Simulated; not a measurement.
# Al2O3: single-point calculation

System: Al2O3 (R3m, 5 atoms in the cell).
Method: DFT PBE, scalar-relativistic, plane waves, PAW, PAW set soft_1, no spin polarisation.

The structure derives from a Materials Project entry. Figures and captions count atoms from 1; the log counts them from 0 in places.

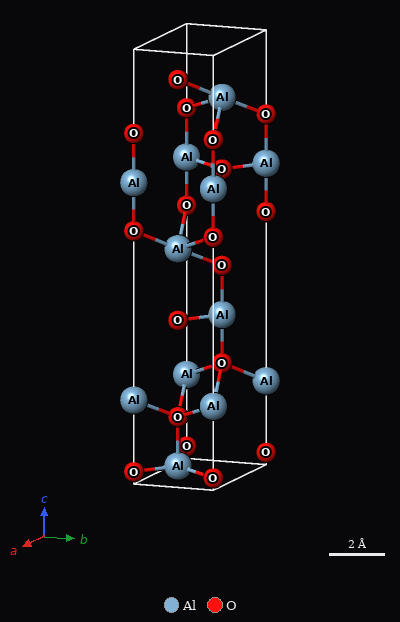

*The structure (ball-and-stick view of the cell 3 times as large as that of the calculation, set on its symmetry axes, seen at an oblique angle).*

## The input
```yaml
crystal:
  lattice:
    - [1.4818, 0.8555176289, 5.8351300435]
    - [-1.4818, 0.8555176289, 5.8351300435]
    - [0.0, -1.7110352578, 5.8351300435]
  atoms:
    - { symbol: Al, position: [0.807029466, 0.807029466, 0.807029466] }
    - { symbol: Al, position: [0.3067749884, 0.3067749884, 0.3067749884] }
    - { symbol: O, position: [0.97183284, 0.97183284, 0.97183284] }
    - { symbol: O, position: [0.4178835505, 0.4178835505, 0.4178835505] }
    - { symbol: O, position: [0.1934781351, 0.1934781351, 0.1934781351] }
basis:
  ecutwfc: 520.0
kpoints:
  mp_grid: { grid: [9, 9, 9] }
hamiltonian:
  xc: pbe
  pseudopotentials: { kind: paw, paw: { folder: soft_1 } }
scf:
  occupations: { method: gaussian, width: 0.05 }
output:
  forces: true
  stress: true
  eigenvalues: true
  write_density: true
  write_potential: true
  elf: true
  volumetric_format: npy
```

Run as:
```bash
dft run input.yaml --threads 1 --pin off --max-ram 2048MiB --backend cpu --events-out ev --progress --plain --runs-dir out
```

## Log
```
basis.fft_grid_basis auto: the FFT boxes are laid along the combinations [[1, -1, 0], [0, 1, 0], [0, -1, 1]] of the cell's own vectors, 2.964, 6.081 and 2.964 Å long. The dense box has 24×48×24 points. Along the cell's own vectors, as sized, it would have 48×48×48, 4.00 times as many. Of the 6 symmetry operations that the crystal satisfies within crystal.symmetry.tolerance (time reversal apart; of a slab, those that keep its plane) the dense box along the cell's own vectors carries 6, and the one as laid loses 4 of those. basis.fft_grid_basis: typed keeps the cell's own vectors: state it where this run's energies or levels are differenced outside the engine with another run's, or held beside a run that keeps those vectors. Those combinations have planes normal to reciprocal vector 3, as the cell's own vectors have. Each planar average written beside output.write_density, output.write_potential has a row for each plane of the box: 24. The volumetric files lie along those combinations, not along the cell's own vectors: a cube or XSF file states them, and fields.json those of NumPy files.
Engine: dft, x86_64-unknown-linux-gnu
Pseudopotentials: kind: paw
Pseudopotential: Al, paw, valence charge 3, recommended cutoff 420 eV (normal), [file]
Pseudopotential: O, paw, valence charge 6, recommended cutoff 420 eV (normal), [file]
Functional definition: PBE
  parameter kappa = 0.804
  parameter beta = 0.06672455060314922
  exchange = pbe_x(kappa = kappa, mu = beta*pi^2/3)
  correlation = pbe_c(beta = beta)
Crystal: 5 atoms, lattice volume = 44.383 Å³
Basis set: ecut = 520 eV, 1233 PW (Γ), FFT grids on a1−a2, a2, −a2+a3, exchange–correlation on 48×96×48 points (8 copies of the dense FFT grid, shifted against one another)
Bands: 17, of which v1, the nominal top of the filled ones, is band 12 counted from 1 (11 counted from 0)
Symmetry: 6 space group operations
Space group: R3m (ITA 160), of the structure as read, at distance tolerance 3.5e-5 Å
k-points: 85 of 729 (time reversal used)
Non-local potential: Al, projectors of the file, l = 0: 2, l = 1: 2, l = 2: 1
Non-local potential: O, projectors of the file, l = 0: 2, l = 1: 2, l = 2: 1
PAW form: soft (Blöchl's): semilocal exchange-correlation on the pseudo side does not see the compensation charge
PAW one-centre angular grid: Al, 110 points (default); XC on 64 Gauss nodes
PAW one-centre angular grid: O, 110 points (default); XC on 64 Gauss nodes
Initial density: superposition of atomic densities (chi_scale 0.1, normalization cell, long waves kept (reshape's long-wave potential 0.01 eV rms))
Initial wavefunctions: pseudopotential atomic-orbital guess
Functional: x = pbe(κ = 0.804, μ = 0.2195149727645171), c = pbe(β = 0.06672455060314922)
SCF iter   1: F=—  HF=-2786.556560 eV  |F-HF|=—  |Δ(HF+E_count)|=         —  Δρ=1.40e-1  dr2=8.17e0  ethr=3.10e-3  ⟨swp⟩=6.1  Hψ=8162  notcnv=0
preconditioner: auto → none  [insulator: Δε(μ)=5.974 eV  Ē_g=18.073 eV  σ=0.050 eV  W_gap=1.00  n_scr=4 (ndim 8)  ℏωp=27.3 eV  f_vac=0.000  D(μ)=0.00/eV (n_scr^D=0)  ε∞_Penn≈3.3]
SCF iter   2: F=—  HF=-2784.317334 eV  |F-HF|=—  |Δ(HF+E_count)|=    2.24e0  Δρ=3.53e-2  dr2=3.43e-1  ethr=3.10e-3  ⟨swp⟩=2.9  Hψ=3686  notcnv=0  defer=85
SCF iter   3: F=—  HF=-2784.279108 eV  |F-HF|=—  |Δ(HF+E_count)|=   3.82e-2  Δρ=1.43e-2  dr2=5.30e-2  ethr=1.43e-3  ⟨swp⟩=2.0  Hψ=1702  notcnv=0  defer=85
SCF iter   4: F=—  HF=-2784.281947 eV  |F-HF|=—  |Δ(HF+E_count)|=   2.84e-3  Δρ=1.17e-3  dr2=4.03e-4  ethr=2.21e-4  ⟨swp⟩=3.0  Hψ=2718  notcnv=0  defer=85
SCF iter   5: F=—  HF=-2784.281926 eV  |F-HF|=—  |Δ(HF+E_count)|=   2.10e-5  Δρ=3.46e-4  dr2=1.98e-5  ethr=1.68e-6  ⟨swp⟩=2.0  Hψ=2134  notcnv=0  defer=85
SCF iter   6: F=—  HF=-2784.281951 eV  |F-HF|=—  |Δ(HF+E_count)|=   2.53e-5  Δρ=7.50e-5  dr2=1.75e-6  ethr=8.24e-8  ⟨swp⟩=2.0  Hψ=2197  notcnv=0  defer=85
SCF iter   7: F=-2784.281951 eV  HF=-2784.281951 eV  |F-HF|=4.78e-8  |Δ(HF+E_count)|=   3.21e-7  Δρ=1.68e-5  dr2=8.13e-8  ethr=4.17e-10  ⟨swp⟩=11.3  Hψ=11319  notcnv=0
SCF 1 converged in 7 iterations: F = -2784.281951 eV  dr2 = 8.13e-8
  greatest PAW one-centre occupation: 0.866 electrons in one spin orbital (limit 2), on the O atom at site 2 (counted from 0), in its partial waves of l = 0
SCF converged after 7 iterations
Free energy (F): -2784.281951 eV
Harris-Foulkes:  -2784.281951 eV  (|F-HF|=4.78e-8)
Internal energy: -2784.281951 eV  (E = F + TS)
E sigma→0 (E₀):  -2784.281951 eV
Fermi energy:    10.202748 eV
--- Per-component energies (eV) ---
  E_band       = 21.466608
  E_kinetic    = 570.727938
  E_local      = -1018.855035  (includes V_loc(G=0)·N_el)
  E_nonlocal   = 176.998568
  E_hartree    = 386.493422
  E_xc         = -295.827164
  E_vxc        = -340.049384  (∫ρ·V_xc dr)
  E_paw        = -1429.745668  (= ΣΔE_a)
  E_vpaw       = -140.333932  (= ΣTr[D̂ρ^β])
  E_aug_tail   = 0.000646  (compensation charges beyond the density's cutoff)
  E_ewald      = -1174.074659
  E_smearing   = -0.000000  (= −TS)
  E_closure    = 0.000000  (closes the sum)
  Σ components = -2784.281951   (vs F -2784.281951, Δ=0.00e0)
--- Forces (eV/Å), atoms counted from 1 ---
  atom   1  Al     0.00000000     0.00000000    -0.09341030
  atom   2  Al     0.00000000    -0.00000000     0.05966584
  atom   3  O      0.00000000    -0.00000000    -0.00838321
  atom   4  O      0.00000000     0.00000000    -0.18200760
  atom   5  O      0.00000000    -0.00000000     0.22414617
  max |Σ_I F_I| component: 1.09e-5 eV/Å
--- Stress (GPa, compression-positive) ---
       15.623797       0.000000       0.000000
        0.000000      15.623797      -0.000000
        0.000000      -0.000000       4.487857
  P = ⅓ Tr σ = 11.9118 GPa (119.118 kbar)
--- Band table (eV; the first three rows and the last of 85) ---
  k-point 0: bands = ["-12.0734", "-10.2448", "-8.9697", "2.9221", "3.3145", "3.8671", "3.8671", "6.1877", "6.1877", "7.0666", "7.0666", "7.9464", "12.4591", "15.8822", "16.0282", "20.8016", "20.8016"]
  k-point 1: bands = ["-11.9472", "-10.1617", "-8.9141", "2.5548", "3.2504", "3.7943", "3.9178", "5.8990", "6.0410", "6.6038", "7.0618", "7.7823", "13.1318", "16.1905", "16.4620", "20.2395", "20.9218"]
  k-point 2: bands = ["-11.6045", "-9.9329", "-8.7902", "1.7714", "2.9504", "3.6179", "3.8486", "5.1083", "5.7172", "6.1796", "7.0138", "7.3827", "14.3440", "16.5066", "17.4242", "19.4842", "20.3020"]
  k-point 84: bands = ["-11.7763", "-10.6341", "-8.5583", "1.9250", "3.3251", "3.7812", "5.2691", "5.4429", "6.1172", "6.5588", "6.9951", "7.1899", "14.1119", "15.0945", "16.4374", "20.3303", "21.1008"]
```

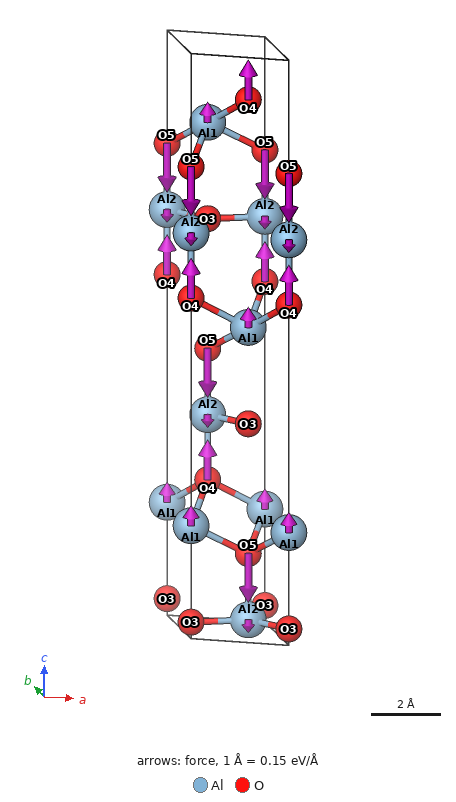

*Forces on the atoms as pink arrows (ball-and-stick view of the cell 3 times as large as that of the calculation, set on its symmetry axes, seen slightly off an axis; atoms are numbered from 1 in the order of the input); the smallest are left out.*

The largest act on O5 (0.22 eV/Å); O4 (0.18 eV/Å); Al1 (0.09 eV/Å). The geometry is not a stationary point of this energy.

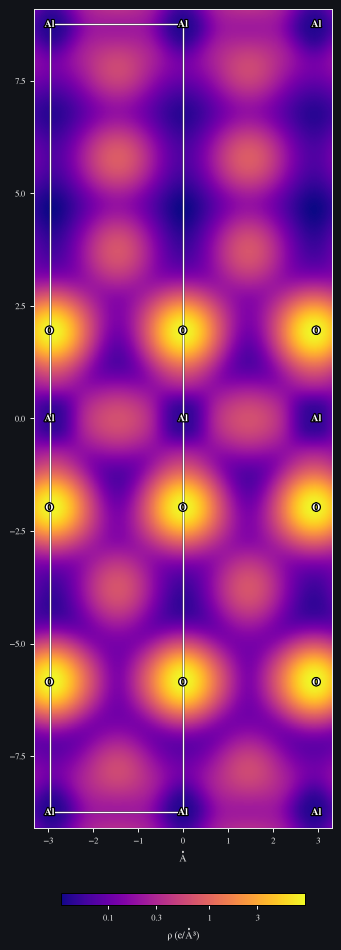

*Valence electron density on the (100) plane of the conventional cell.*

The section cuts through Al and O sites. Al–O (1.95 Å): ρ at the midpoint is about 0.55 e/Å³. Away from the nuclei the density in this plane falls to 0.03 e/Å³ at its lowest. In a PAW calculation such maps are meaningful between the atoms, not at the nuclei.

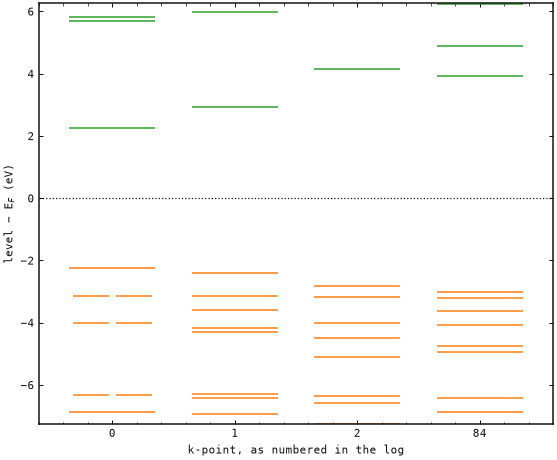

*Kohn–Sham levels near the Fermi level (dotted) at the few k-points that the log prints; levels within 0.02 eV of each other stand side by side.*

Among these points the highest filled and lowest empty levels are 4.51 eV apart, which is the gap on the mesh.

## Results in brief

| quantity | value |
| --- | --- |
| outcome | converged |
| space group (tolerance 0.01 Å) | R3m (160) |
| electrons treated | 24 |
| free energy | −2784.2820 eV |
| Fermi energy | 10.203 eV |
| gap on the k-point mesh | 4.51 eV |
| pressure | 11.91 GPa |
| largest force (length of the vector) | 0.224 eV/Å |
| hardware | 1 thread of Intel Xeon @ 2.50GHz (Skylake/Cascade Lake), 64 GiB of memory available, shared host |
| wall time | 11 s |
| peak memory | 0.43 GiB |
